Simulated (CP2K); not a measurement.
# PM3 run of HF (hydrogen fluoride)

What is the vertical electron affinity of HF (hydrogen fluoride) at PM3? 

The calculation is run with CP2K 2026.2.

1 further run of the same task is left out (it didn't finish).

**Measured values to compare with.**

NIST CCCBDB quotes, for the gas: dipole moment 1.82 D.

The results are compared with them further down.

## (1) The system as given

HF has 2 atoms, charge 0, and is taken as a singlet. SMILES: `F`. The coordinates come from a PBE0-D4/def2-TZVP relaxation.

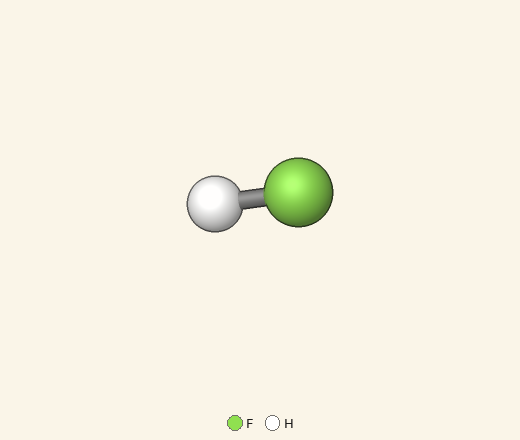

Viewed from a chosen angle; fluorine green, hydrogen white.

## (2) A single-point energy at PM3

Contents of run.inp:

```
&GLOBAL
    PROJECT_NAME run
    RUN_TYPE ENERGY
    PRINT_LEVEL MEDIUM
&END
&FORCE_EVAL
    METHOD QUICKSTEP
    &DFT
        ! Quickstep
        &QS
            METHOD PM3
            EPS_DEFAULT 1.0E-10
            &SE
                &COULOMB
                    CUTOFF [angstrom] 50
                    RC_RANGE [angstrom] 0
                &END
                &EXCHANGE
                    CUTOFF [angstrom] 50
                    RC_RANGE [angstrom] 0
                &END
            &END
        &END
        &POISSON
            PERIODIC NONE
            POISSON_SOLVER ANALYTIC
        &END
        ! SCF settings
        &SCF
            SCF_GUESS ATOMIC
            EPS_SCF 1.0E-06
            MAX_SCF 50
            &OT
                MINIMIZER DIIS
                PRECONDITIONER FULL_ALL
            &END
            &OUTER_SCF
                EPS_SCF 1.0E-06
                MAX_SCF 10
            &END
        &END
        ! extra output
        &PRINT
            &MOMENTS
                PERIODIC F
                REFERENCE COM
                MAX_MOMENT 1
            &END
            &MO_CUBES
                NLUMO 5
                NHOMO -1
                WRITE_CUBE F
            &END
            &HIRSHFELD OFF
            &END
        &END
    &END
    ! structure
    &SUBSYS
        &CELL
            ABC 16.8 16.3 16.4
            PERIODIC NONE
        &END
        &COORD
            F      8.010000     8.294600     8.003600
            H      8.790000     8.005400     8.396400
        &END
    &END
&END
```

On the command line:

```bash
$ OMP_NUM_THREADS=1 cp2k.psmp -i run.inp > run.out 2>&1
```

What it wrote:

```text
CP2K| version string:                                       CP2K version 2026.2
[...]
 GLOBAL| Method name                                                        CP2K
[...]
 GLOBAL| Run type                                                         ENERGY
[...]
                             - Atoms:                                          2
[...]
                             - Spherical basis functions:                      5
[...]
 Number of electrons:                                                          8
[...]
     1 OT DIIS     0.15E+00    0.0     0.49292431       -16.1044677197 -1.61E+01
[...]
    13 OT DIIS     0.15E+00    0.0     0.00000098       -16.7714959526 -3.55E-13
  *** SCF run converged in    13 steps ***
  Core-core repulsion energy [eV]:                             74.38532269004128
  Core Hamiltonian energy [eV]:                              -791.32212627776050
  Two-electron integral energy [eV]:                          521.12237874371522
  Electronic energy [eV]:                                    -530.76093690590278
  Total energy [eV]:                                         -456.37561421586156
  Atomic reference energy [eV]:                               453.66899424425361
  Heat of formation [kcal/mol]:                               -62.41614426325730
[...]
 SE_DIPOLE| Moment [Debye]         -1.16715457       0.43274502      -0.58776710
 SE_DIPOLE| Derivative [a.u.]       0.00000000       0.00000000       0.00000000
 *** WARNING in qs_scf_post_se.F:140 :: Printing of MO cube files not ***
 *** implemented for Semi-Empirical method.                           ***
 ENERGY| Total FORCE_EVAL ( QS ) energy [hartree]            -16.771495952636112
[...]
```

Wall time 0.28 s (1 thread of Arm Neoverse V2, shared host).

## (3) The doublet anion

Contents of qs.inp:

```
&GLOBAL
  PROJECT qs
  RUN_TYPE ENERGY
  PRINT_LEVEL MEDIUM
&END GLOBAL

&FORCE_EVAL
  METHOD QUICKSTEP
  &DFT
    CHARGE -1
    MULTIPLICITY 2
    UKS T
    &QS
      METHOD PM3
      EPS_DEFAULT 1.0E-10
      &SE
        &COULOMB
          CUTOFF [angstrom] 50
          RC_RANGE [angstrom] 0
        &END COULOMB
        &EXCHANGE
          CUTOFF [angstrom] 50
          RC_RANGE [angstrom] 0
        &END EXCHANGE
      &END SE
    &END QS
    &POISSON
      PERIODIC NONE
      POISSON_SOLVER ANALYTIC
    &END POISSON
    &SCF
      SCF_GUESS ATOMIC
      EPS_SCF 1.0E-06
      MAX_SCF 50
      &OT
        MINIMIZER CG
        PRECONDITIONER FULL_ALL
      &END OT
      &OUTER_SCF
        EPS_SCF 1.0E-06
        MAX_SCF 5
      &END OUTER_SCF
    &END SCF
    &PRINT
      &MOMENTS
        PERIODIC F
        REFERENCE COM
        MAX_MOMENT 1
      &END MOMENTS
      &MO_CUBES
        NLUMO 1
        NHOMO -1
        WRITE_CUBE F
      &END MO_CUBES
      &HIRSHFELD OFF
      &END HIRSHFELD
    &END PRINT
  &END DFT
  &SUBSYS
    &CELL
      ABC 16.8 16.3 16.4
      PERIODIC NONE
    &END CELL
    &COORD
      F      8.010000     8.294600     8.003600
      H      8.790000     8.005400     8.396400
    &END COORD
  &END SUBSYS
&END FORCE_EVAL
```

On the command line:

```bash
$ OMP_NUM_THREADS=1 cp2k.psmp -i qs.inp > qs.out 2>&1
```

What it wrote:

```text
CP2K| version string:                                       CP2K version 2026.2
[...]
 GLOBAL| Method name                                                        CP2K
[...]
 GLOBAL| Run type                                                         ENERGY
[...]
                             - Atoms:                                          2
[...]
                             - Spherical basis functions:                      5
[...]
 Number of electrons:                                                          5
[...]
     1 OT CG       0.15E+00    0.0     0.12700983       -16.2910076292 -1.63E+01
[...]
    10 OT CG       0.89E+00    0.0     0.00000051       -16.6330523720 -8.83E-11
  *** SCF run converged in    10 steps ***
  Core-core repulsion energy [eV]:                             74.38532269004128
  Core Hamiltonian energy [eV]:                              -837.24485039186936
  Two-electron integral energy [eV]:                          620.50230980052845
  Electronic energy [eV]:                                    -526.99369549160531
  Total energy [eV]:                                         -452.60837280156397
  Atomic reference energy [eV]:                               453.66899424425361
  Heat of formation [kcal/mol]:                                24.45851344852527
[...]
 SE_DIPOLE| Moment [Debye]          1.06901484      -0.39636026       0.53834875
 SE_DIPOLE| Derivative [a.u.]       0.00000000       0.00000000       0.00000000
 *** WARNING in qs_scf_post_se.F:140 :: Printing of MO cube files not ***
 *** implemented for Semi-Empirical method.                           ***
 ENERGY| Total FORCE_EVAL ( QS ) energy [hartree]            -16.633052372031891
[...]
```

Run time: 0.32 s. Hardware: 1 thread of Arm Neoverse V2, shared host.

## (4) What came out

At PM3:

| quantity | value |
| --- | --- |
| singlet HF: total energy | -16.77150 Eh |
| singlet HF: dipole moment | 1.38 D |
| singlet HF: heat of formation | -62.4 kcal/mol |
| doublet anion: total energy | -16.63305 Eh |
| doublet anion: heat of formation | 24.5 kcal/mol |
| vertical electron affinity (to the doublet anion) | -3.767 eV |

The anion lies 3.77 eV (363 kJ/mol) above the neutral: the electron isn't bound at this level. The measured dipole moment is 1.82 D (NIST CCCBDB); the computed value is 0.44 D (24 %) too low.
